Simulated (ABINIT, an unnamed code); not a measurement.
# CsSnBr3 (Pm-3m): G0W0 with ABINIT, start to end, part 2 of 3

How does a plane-wave GW calculation on CsSnBr3 (Pm-3m) run from the first input to the gap?

ABINIT 10.8.3; PBE and many-body steps on it, plane waves. Known limits of the many-body steps: not at the basis limit; screening runs away on this mesh; no spin-orbit coupling; coarse k mesh.

So far. Step 2 (Ground state): The gap is direct, at (0.500, 0.500, 0.500).

## 3. Bands along the symmetry lines

Level of this step: DFT, PBE, plane waves, norm-conserving pseudopotentials (ABINIT).

Levels along a band path, at the cheap level, show where the edges lie and whether the meshes to come will hold them.

File run.abi:

```
acell 3*1.0 Angstrom
rprim 
  5.784800000000 0.000000000000 0.000000000000
  0.000000000000 5.784800000000 0.000000000000
  0.000000000000 0.000000000000 5.784800000000
ntypat 3
znucl 55 50 35
natom 5
typat 1 2 3 3 3
xred 
  0.000000000000 0.000000000000 0.000000000000
  0.500000000000 0.500000000000 0.500000000000
  0.500000000000 0.000000000000 0.500000000000
  0.500000000000 0.500000000000 0.000000000000
  0.000000000000 0.500000000000 0.500000000000
pp_dirpath "pseudos"
pseudos "Cs.upf, Sn.upf, Br.upf"
ecut 38
iscf -2
irdden 1
kptopt 0
nkpt 50
kpt 
  0.00000000 0.00000000 0.00000000
  0.00000000 0.06250000 0.00000000
  0.00000000 0.12500000 0.00000000
  0.00000000 0.18750000 0.00000000
  0.00000000 0.25000000 0.00000000
  0.00000000 0.31250000 0.00000000
  0.00000000 0.37500000 0.00000000
  0.00000000 0.43750000 0.00000000
  0.00000000 0.50000000 0.00000000
  0.06250000 0.50000000 0.00000000
  0.12500000 0.50000000 0.00000000
  0.18750000 0.50000000 0.00000000
  0.25000000 0.50000000 0.00000000
  0.31250000 0.50000000 0.00000000
  0.37500000 0.50000000 0.00000000
  0.43750000 0.50000000 0.00000000
  0.50000000 0.50000000 0.00000000
  0.43750000 0.43750000 0.00000000
  0.37500000 0.37500000 0.00000000
  0.31250000 0.31250000 0.00000000
  0.25000000 0.25000000 0.00000000
  0.18750000 0.18750000 0.00000000
  0.12500000 0.12500000 0.00000000
  0.06250000 0.06250000 0.00000000
  0.00000000 0.00000000 0.00000000
  0.06250000 0.06250000 0.06250000
  0.12500000 0.12500000 0.12500000
  0.18750000 0.18750000 0.18750000
  0.25000000 0.25000000 0.25000000
  0.31250000 0.31250000 0.31250000
  0.37500000 0.37500000 0.37500000
  0.43750000 0.43750000 0.43750000
  0.50000000 0.50000000 0.50000000
  0.43750000 0.50000000 0.43750000
  0.37500000 0.50000000 0.37500000
  0.31250000 0.50000000 0.31250000
  0.25000000 0.50000000 0.25000000
  0.18750000 0.50000000 0.18750000
  0.12500000 0.50000000 0.12500000
  0.06250000 0.50000000 0.06250000
  0.00000000 0.50000000 0.00000000
  0.50000000 0.50000000 0.50000000
  0.50000000 0.50000000 0.43750000
  0.50000000 0.50000000 0.37500000
  0.50000000 0.50000000 0.31250000
  0.50000000 0.50000000 0.25000000
  0.50000000 0.50000000 0.18750000
  0.50000000 0.50000000 0.12500000
  0.50000000 0.50000000 0.06250000
  0.50000000 0.50000000 0.00000000
istwfk *1
nband 48
nbdbuf 2
tolwfr 1e-08
nstep 40
prtwf 0
prtvol 0
indata_prefix "in"
outdata_prefix "out"
tmpdata_prefix "tmp"
```

Launch:

```bash
$ OMP_NUM_THREADS=1 mpirun -n 8 abinit run.abi > log
```

Numbers of over 12 decimals in the logs are rounded to 6 here.

Output:

```text
.Version 10.8.3 of ABINIT. v10.8.2 released Aug 2026.

 Symmetries : space group Pm -3 m (#221); Bravais cP (primitive cubic)
[... echo of the input left out ...]
== DATASET  1 ==================================================================
-   mpi_nproc: 8, omp_nthreads: 1 (-1 if OMP is not activated)

--- !DatasetInfo
iteration_state: {dtset: 1, }
dimensions: {natom: 5, nkpt: 50, mband: 48, nsppol: 1, nspinor: 1, nspden: 1, mpw: 14771, }
cutoff_energies: {ecut:  38.0, pawecutdg:  -1.0, }
electrons: {nelect:   8.20000000E+01, charge:   0.00000000E+00, occopt:   1.00000000E+00, tsmear:   1.00000000E-02, }

 Real(R)+Recip(G) space primitive vectors, cartesian coordinates (Bohr,Bohr^-1):
 R(1)= 10.9316877  0.0000000  0.0000000  G(1)=  0.0914772  0.0000000  0.0000000
 R(2)=  0.0000000 10.9316877  0.0000000  G(2)=  0.0000000  0.0914772  0.0000000
 R(3)=  0.0000000  0.0000000 10.9316877  G(3)=  0.0000000  0.0000000  0.0914772
 Unit cell volume ucvol=  1.3063563E+03 bohr^3
 Angles (23,13,12)=  9.00000000E+01  9.00000000E+01  9.00000000E+01 degrees

 getcut: wavevector=  0.0000  0.0000  0.0000  ngfft=  64  64  64
         ecut(hartree)=     38.000   => boxcut(ratio)=   2.10977

--- Pseudopotential description ------------------------------------------------
- Cs Generated using ONCVPSP code by D. R. Hamann
- 55.00000   9.00000  171031                  znucl, zion, pspdat
12 -101130 3 -1 2414                          pspcod,pspxc,lmax,lloc,mmax
     nproj     2     2     2     2
  pspatm : epsatm=   22.81663564
         --- l  ekb(1:nproj) -->
             0    6.176104    0.756334
             1    6.263084    0.786397
             2    3.737592    0.906929
[...]
pspatm: atomic psp has been read  and splines computed

- Sn Generated using ONCVPSP code by D. R. Hamann
- 50.00000  22.00000  171031                  znucl, zion, pspdat
12 -101130 2 -1 1628                          pspcod,pspxc,lmax,lloc,mmax
     nproj     2     2     2     0
  pspatm : epsatm=   27.31087254
         --- l  ekb(1:nproj) -->
[...]
pspatm: atomic psp has been read  and splines computed

- Br Generated using ONCVPSP code by D. R. Hamann
- 35.00000  17.00000  171031                  znucl, zion, pspdat
12 -101130 2 -1 1098                          pspcod,pspxc,lmax,lloc,mmax
     nproj     2     2     2     0
  pspatm : epsatm=   32.00824270
         --- l  ekb(1:nproj) -->
[...]
pspatm: atomic psp has been read  and splines computed

--------------------------------------------------------------------------------

================================================================================
 prteigrs : about to open file out_EIG
 Non-SCF case, kpt    1 (  0.00000  0.00000  0.00000), residuals and eigenvalues=
  8.67E-09  2.90E-09  4.17E-09  6.94E-09  7.44E-09  4.13E-09  6.08E-09  3.77E-09
[...]
Non-SCF case, kpt   49 (  0.50000  0.50000  0.06250), residuals and eigenvalues=
[...]
Non-SCF case, kpt   50 (  0.50000  0.50000  0.00000), residuals and eigenvalues=
[...]
-6.7367E-03 -5.9132E-03 -5.9132E-03  2.2802E-02  8.4663E-02  1.5585E-01
  1.5585E-01  2.6501E-01  2.7841E-01  2.9442E-01  3.0070E-01  3.1294E-01

--- !ResultsGS
iteration_state: {dtset: 1, }
comment   : Summary of ground state results
lattice_vectors:
- [ 10.9316877,   0.0000000,   0.0000000, ]
- [  0.0000000,  10.9316877,   0.0000000, ]
- [  0.0000000,   0.0000000,  10.9316877, ]
lattice_lengths: [  10.93169,   10.93169,   10.93169, ]
lattice_angles: [ 90.000,  90.000,  90.000, ] # degrees, (23, 13, 12)
lattice_volume:   1.3063563E+03
convergence: {deltae:  0.000E+00, res2:  0.000E+00, residm:  9.998E-09, diffor:  0.000E+00, }
etotal    :  -6.51292342E+02
entropy   :   0.00000000E+00
fermie    :   1.22544441E-01
cartesian_stress_tensor: null
pressure_GPa: null
xred      :
- [  0.0000E+00,   0.0000E+00,   0.0000E+00, Cs]
- [  5.0000E-01,   5.0000E-01,   5.0000E-01, Sn]
- [  5.0000E-01,   0.0000E+00,   5.0000E-01, Br]
- [  5.0000E-01,   5.0000E-01,   0.0000E+00, Br]
- [  0.0000E+00,   5.0000E-01,   5.0000E-01, Br]
cartesian_forces: null
force_length_stats: {min: null, max: null, mean: null, }

 Integrated electronic density in atomic spheres:
 ------------------------------------------------
 Atom  Sphere_radius  Integrated_density
[...]
================================================================================

 ----iterations are completed or convergence reached----

 Mean square residual over all n,k,spin=   60.681E-10; max=  99.984E-10
 reduced coordinates (array xred) for    5 atoms
[...]
0.500000000000      0.500000000000      0.000000000000
       0.000000000000      0.500000000000      0.500000000000

 cartesian coordinates (angstrom) at end:
    1      0.000000     0.000000     0.000000
    2      2.892400     2.892400     2.892400
    3      2.892400     0.000000     2.892400
    4      2.892400     2.892400     0.000000
    5      0.000000     2.892400     2.892400
 length scales=  1.889726125908  1.889726125908  1.889726125908 bohr
              =  1.000000000000  1.000000000000  1.000000000000 angstroms
 prteigrs : about to open file out_EIG
 Eigenvalues (hartree) for nkpt=  50  k points:
 kpt#   1, nband= 48, wtk=  1.00000, kpt=  0.0000  0.0000  0.0000 (reduced coord)
[...]
kpt#   2, nband= 48, wtk=  1.00000, kpt=  0.0000  0.0625  0.0000 (reduced coord)
[...]
kpt#   3, nband= 48, wtk=  1.00000, kpt=  0.0000  0.1250  0.0000 (reduced coord)
[...]
kpt#  49, nband= 48, wtk=  1.00000, kpt=  0.5000  0.5000  0.0625 (reduced coord)
[...]
kpt#  50, nband= 48, wtk=  1.00000, kpt=  0.5000  0.5000  0.0000 (reduced coord)
[...]
-0.07106   -0.03314   -0.00737   -0.00737   -0.00674   -0.00591   -0.00591    0.02280
   0.08466    0.15585    0.15585    0.26501    0.27841    0.29442    0.30070    0.31294

== END DATASET(S) ==============================================================
================================================================================

 -outvars: echo values of variables after computation  --------
            nband          48
             nkpt          50
          spgroup         221
 [... the other variables as echoed above ...]

 Calculation completed.
```

Numbers from this step:

```
gap                        : 0.3529 eV
k of the valence top       : 0.5, 0.5, 0.5
k of the conduction bottom : 0.5, 0.5, 0.5
least direct gap           : 0.3529 eV
```

The gap is 0.353 eV, as in the run before at this level.

The electronic bands at the labelled points (eV, zero at the top of the highest filled band):

```tsv
point	band 38	band 39	band 40	band 41	band 42	band 43	band 44	band 45
Γ	-3.22	-3.08	-3.08	-3.08	2.09	3.08	3.08	3.73
X	-3.37	-3.21	-3.21	-2.11	1.39	3.55	4.16	4.18
M	-3.50	-3.50	-2.71	-1.03	0.91	0.91	3.88	4.24
Γ	-3.22	-3.08	-3.08	-3.08	2.09	3.08	3.08	3.73
R	-2.70	-2.70	-2.70	0.00	0.35	0.35	0.35	3.57
X	-3.37	-3.21	-3.21	-2.11	1.39	3.55	4.16	4.18
jump to R	-2.70	-2.70	-2.70	0.00	0.35	0.35	0.35	3.57
M	-3.50	-3.50	-2.71	-1.03	0.91	0.91	3.88	4.24
```

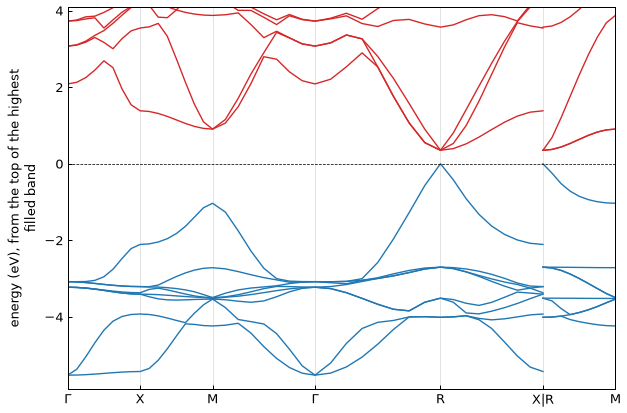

Electronic bands along the path; lines of filled and empty bands in two colours.

## 4. Empty states on the mesh, 2×2×2 mesh, 339 bands

The sums over transitions need many empty states on a uniform mesh; this step solves for them.

File run.abi:

```
acell 3*1.0 Angstrom
rprim 
  5.784800000000 0.000000000000 0.000000000000
  0.000000000000 5.784800000000 0.000000000000
  0.000000000000 0.000000000000 5.784800000000
ntypat 3
znucl 55 50 35
natom 5
typat 1 2 3 3 3
xred 
  0.000000000000 0.000000000000 0.000000000000
  0.500000000000 0.500000000000 0.500000000000
  0.500000000000 0.000000000000 0.500000000000
  0.500000000000 0.500000000000 0.000000000000
  0.000000000000 0.500000000000 0.500000000000
pp_dirpath "pseudos"
pseudos "Cs.upf, Sn.upf, Br.upf"
ecut 38
ngkpt 2 2 2
nshiftk 1
shiftk 0 0 0
kptopt 1
chksymbreak 0
iscf -2
irdden 1
istwfk *1
nband 339
nbdbuf 30
tolwfr 1e-09
nstep 60
prtvol 0
indata_prefix "in"
outdata_prefix "out"
tmpdata_prefix "tmp"
```

Output:

```text
.Version 10.8.3 of ABINIT. v10.8.2 released Aug 2026.

 Symmetries : space group Pm -3 m (#221); Bravais cP (primitive cubic)
[... echo of the input left out ...]
== DATASET  1 ==================================================================
-   mpi_nproc: 8, omp_nthreads: 1 (-1 if OMP is not activated)
-    --> not optimal distribution: autoparal keyword recommended in input file <--

--- !DatasetInfo
iteration_state: {dtset: 1, }
dimensions: {natom: 5, nkpt: 4, mband: 339, nsppol: 1, nspinor: 1, nspden: 1, mpw: 14771, }
cutoff_energies: {ecut:  38.0, pawecutdg:  -1.0, }
electrons: {nelect:   8.20000000E+01, charge:   0.00000000E+00, occopt:   1.00000000E+00, tsmear:   1.00000000E-02, }

 Real(R)+Recip(G) space primitive vectors, cartesian coordinates (Bohr,Bohr^-1):
 R(1)= 10.9316877  0.0000000  0.0000000  G(1)=  0.0914772  0.0000000  0.0000000
 R(2)=  0.0000000 10.9316877  0.0000000  G(2)=  0.0000000  0.0914772  0.0000000
 R(3)=  0.0000000  0.0000000 10.9316877  G(3)=  0.0000000  0.0000000  0.0914772
 Unit cell volume ucvol=  1.3063563E+03 bohr^3
 Angles (23,13,12)=  9.00000000E+01  9.00000000E+01  9.00000000E+01 degrees

 getcut: wavevector=  0.0000  0.0000  0.0000  ngfft=  64  64  64
         ecut(hartree)=     38.000   => boxcut(ratio)=   2.10977

--- Pseudopotential description ------------------------------------------------
- Cs Generated using ONCVPSP code by D. R. Hamann
- 55.00000   9.00000  171031                  znucl, zion, pspdat
12 -101130 3 -1 2414                          pspcod,pspxc,lmax,lloc,mmax
     nproj     2     2     2     2
  pspatm : epsatm=   22.81663564
         --- l  ekb(1:nproj) -->
             0    6.176104    0.756334
             1    6.263084    0.786397
             2    3.737592    0.906929
[...]
pspatm: atomic psp has been read  and splines computed

- Sn Generated using ONCVPSP code by D. R. Hamann
- 50.00000  22.00000  171031                  znucl, zion, pspdat
12 -101130 2 -1 1628                          pspcod,pspxc,lmax,lloc,mmax
     nproj     2     2     2     0
  pspatm : epsatm=   27.31087254
         --- l  ekb(1:nproj) -->
[...]
pspatm: atomic psp has been read  and splines computed

- Br Generated using ONCVPSP code by D. R. Hamann
- 35.00000  17.00000  171031                  znucl, zion, pspdat
12 -101130 2 -1 1098                          pspcod,pspxc,lmax,lloc,mmax
     nproj     2     2     2     0
  pspatm : epsatm=   32.00824270
         --- l  ekb(1:nproj) -->
[...]
pspatm: atomic psp has been read  and splines computed

--------------------------------------------------------------------------------

================================================================================
 prteigrs : about to open file out_EIG
 Non-SCF case, kpt    1 (  0.00000  0.00000  0.00000), residuals and eigenvalues=
  7.74E-10  2.45E-10  3.75E-10  8.74E-10  8.16E-10  1.40E-10  6.69E-10  2.34E-10
  1.92E-10  3.71E-10  1.49E-10  2.28E-10  5.05E-10  1.43E-10  2.37E-10  7.19E-10
  1.19E-10  7.86E-10  6.34E-11  4.67E-10  4.20E-10  2.99E-10  2.35E-10  4.76E-10
[...]
-4.6705E+00 -3.0451E+00 -3.0451E+00 -3.0451E+00 -2.1398E+00 -2.1398E+00
 -2.1398E+00 -2.1382E+00 -2.1382E+00 -2.1382E+00 -2.1382E+00 -2.1382E+00
 -2.1382E+00 -2.1338E+00 -2.1338E+00 -2.1338E+00 -2.1338E+00 -2.1338E+00
[...]
2.6661E+00  2.6667E+00  2.6667E+00  2.6669E+00  2.6822E+00  2.6823E+00
  2.6825E+00  2.6850E+00  2.6852E+00  2.6867E+00  2.6882E+00  2.6885E+00
[...]
prteigrs : prtvol=0 or 1, do not print more k-points.

--- !ResultsGS
iteration_state: {dtset: 1, }
comment   : Summary of ground state results
lattice_vectors:
- [ 10.9316877,   0.0000000,   0.0000000, ]
- [  0.0000000,  10.9316877,   0.0000000, ]
- [  0.0000000,   0.0000000,  10.9316877, ]
lattice_lengths: [  10.93169,   10.93169,   10.93169, ]
lattice_angles: [ 90.000,  90.000,  90.000, ] # degrees, (23, 13, 12)
lattice_volume:   1.3063563E+03
convergence: {deltae:  0.000E+00, res2:  0.000E+00, residm:  9.991E-10, diffor:  0.000E+00, }
etotal    :  -6.51292342E+02
entropy   :   0.00000000E+00
fermie    :   1.22544441E-01
cartesian_stress_tensor: null
pressure_GPa: null
xred      :
- [  0.0000E+00,   0.0000E+00,   0.0000E+00, Cs]
- [  5.0000E-01,   5.0000E-01,   5.0000E-01, Sn]
- [  5.0000E-01,   0.0000E+00,   5.0000E-01, Br]
- [  5.0000E-01,   5.0000E-01,   0.0000E+00, Br]
- [  0.0000E+00,   5.0000E-01,   5.0000E-01, Br]
cartesian_forces: null
force_length_stats: {min: null, max: null, mean: null, }

 Integrated electronic density in atomic spheres:
 ------------------------------------------------
 Atom  Sphere_radius  Integrated_density
[...]
================================================================================

 ----iterations are completed or convergence reached----

 Mean square residual over all n,k,spin=   50.022E-11; max=  99.909E-11
 reduced coordinates (array xred) for    5 atoms
[...]
0.000000000000      0.500000000000      0.500000000000

 cartesian coordinates (angstrom) at end:
    1      0.000000     0.000000     0.000000
    2      2.892400     2.892400     2.892400
    3      2.892400     0.000000     2.892400
    4      2.892400     2.892400     0.000000
    5      0.000000     2.892400     2.892400
 length scales=  1.889726125908  1.889726125908  1.889726125908 bohr
              =  1.000000000000  1.000000000000  1.000000000000 angstroms
 prteigrs : about to open file out_EIG
 Eigenvalues (hartree) for nkpt=   4  k points:
 kpt#   1, nband=339, wtk=  0.12500, kpt=  0.0000  0.0000  0.0000 (reduced coord)
[...]
2.63348    2.66175    2.66606    2.66608    2.66609    2.66668    2.66670    2.66691
   2.68219    2.68226    2.68249    2.68503    2.68518    2.68667    2.68818    2.68847
   2.69575    2.70107    2.70611
 prteigrs : prtvol=0 or 1, do not print more k-points.

== END DATASET(S) ==============================================================
================================================================================

 -outvars: echo values of variables after computation  --------
            nband         339
             nkpt           4
          spgroup         221
 [... the other variables as echoed above ...]

 Calculation completed.
```

Numbers from this step:

| Item | Value |
| --- | --- |
| gap | 0.3529 eV |
| k of the valence top | 0.5, 0.5, 0.5 |
| k of the conduction bottom | 0.5, 0.5, 0.5 |
| least direct gap | 0.3529 eV |
| k points computed | 4 |
| lowest point of the top converged band, above the valence top | 62.8926 eV |

On this mesh the gap is 0.353 eV.

## 5. Screening, 2×2×2 mesh, 309 bands, screening to 119.7 eV

The RPA dielectric matrix is built and inverted for each q.

This step: RPA screening on PBE, plane waves, norm-conserving pseudopotentials.

run.abi: that of step 4 with these lines changed.

```diff
@@ -23,10 +23,11 @@
 chksymbreak 0
-iscf -2
-irdden 1
 istwfk *1
-nband 339
-nbdbuf 30
-tolwfr 1e-09
-nstep 60
-prtvol 0
+occopt 1
+irdwfk 1
+optdriver 3
+nband 309
+ecuteps 4.4
+inclvkb 2
+awtr 1
+symchi 1
 indata_prefix "in"
```

Output:

```text
.Version 10.8.3 of ABINIT. v10.8.2 released Aug 2026.

 Symmetries : space group Pm -3 m (#221); Bravais cP (primitive cubic)
[... echo of the input left out ...]
== DATASET  1 ==================================================================
-   mpi_nproc: 8, omp_nthreads: 1 (-1 if OMP is not activated)

--- !DatasetInfo
iteration_state: {dtset: 1, }
dimensions: {natom: 5, nkpt: 4, mband: 309, nsppol: 1, nspinor: 1, nspden: 1, mpw: 14771, }
cutoff_energies: {ecut:  38.0, pawecutdg:  -1.0, }
electrons: {nelect:   8.20000000E+01, charge:   0.00000000E+00, occopt:   1.00000000E+00, tsmear:   1.00000000E-02, }

 SCREENING: Calculation of the susceptibility and dielectric matrices

 Based on a program developped by R.W. Godby, V. Olevano, G. Onida, and L. Reining.
 Incorporated in ABINIT by V. Olevano, G.-M. Rignanese, and M. Torrent.
.Using double precision arithmetic ; gwpc =  8

[... cell and pseudopotentials left out ...]
--------------------------------------------------------------------------------

 ==== K-mesh for the wavefunctions ====
 Number of points in the irreducible wedge :     4
[... list of points left out ...]
 Together with 48 symmetry operations and time-reversal symmetry
 yields     8 points in the full Brillouin Zone.

 ==== Q-mesh for the screening function ====
 Number of points in the irreducible wedge :     4
[... list of points left out ...]
 Together with 48 symmetry operations and time-reversal symmetry
 yields     8 points in the full Brillouin Zone.

 setmesh: FFT mesh size selected  =    45x   45x   45
          total number of points  =        91125

 vcoul_init : cutoff-mode = AUXILIARY_FUNCTION
 q-points for optical limit:   1
     1)      0.000010    0.000020    0.000030

- screening: taking advantage of time-reversal symmetry
- Maximum band index for partially occupied states nbvw = 41
- Remaining bands to be divided among processors   nbcw = 268
- Number of bands treated by each node ~33

 Number of electrons calculated from density =   82.0000; Expected =   82.0000
 average of density, n =  0.062770
 r_s =    1.5609
 omega_plasma =   24.1675 [eV]

 calculating chi0 at frequencies [eV] :
  1    0.000000E+00    0.000000E+00
  2    0.000000E+00    2.416750E+01

--------------------------------------------------------------------------------
  q-point number  1        q = ( 0.000000, 0.000000, 0.000000) [r.l.u.]
--------------------------------------------------------------------------------
[... chi0 elements left out ...]
 For q-point:  0.000010 0.000020 0.000030
  dielectric constant = 298.4867
  dielectric constant without local fields = 396.3053

  Average fulfillment of the sum rule on Im[epsilon] for q-point    1 :     59.75  [%]
[... wings left out ...]
  q-point number  2        q = ( 0.500000, 0.000000, 0.000000) [r.l.u.]
--------------------------------------------------------------------------------
[... chi0 elements left out ...]
  Average fulfillment of the sum rule on Im[epsilon] for q-point    2 :     63.64  [%]

 [... 2 further q-points ...]
```

This step gave:

```
ε∞ with local fields, on this mesh, along the program's q direction : 298.5
the same without local fields                                       : 396.3
plasma frequency                                                    : 24.17 eV
plane waves in the screening matrix                                 : 587
```

Local fields lower ε∞ by 25 %. The value itself is an artefact of the mesh, where one narrow direct gap carries too much weight.

(Continued in part 3 of 3.)

[Paths, hosts, dates, memory and timing lines, banners, echoed tables and standing remarks are left out of the program output.]

[Logs are printed without paths, hosts, clocks, repeated set-up lines and the standing remarks that a program may print on its own settings, such as how far it seeks lower states.]

[Runs of the session that timed out or met a known fault of the program may be left out.]

[Hosts, paths, dates, database ids (printed as entryN), source tags and the programs' standing remarks are cut or masked in the printed files.]

[G0W0 gaps are taken among the corrected bands and points alone; a level outside them can change the order at an edge.]

[Where the unnamed code stands beside ABINIT at settings called matched, ABINIT's density can come from a denser mesh and the files from another edition; pairs whose starting gaps differed by over 0.03 eV were left out, so agreement reads better than it is.]
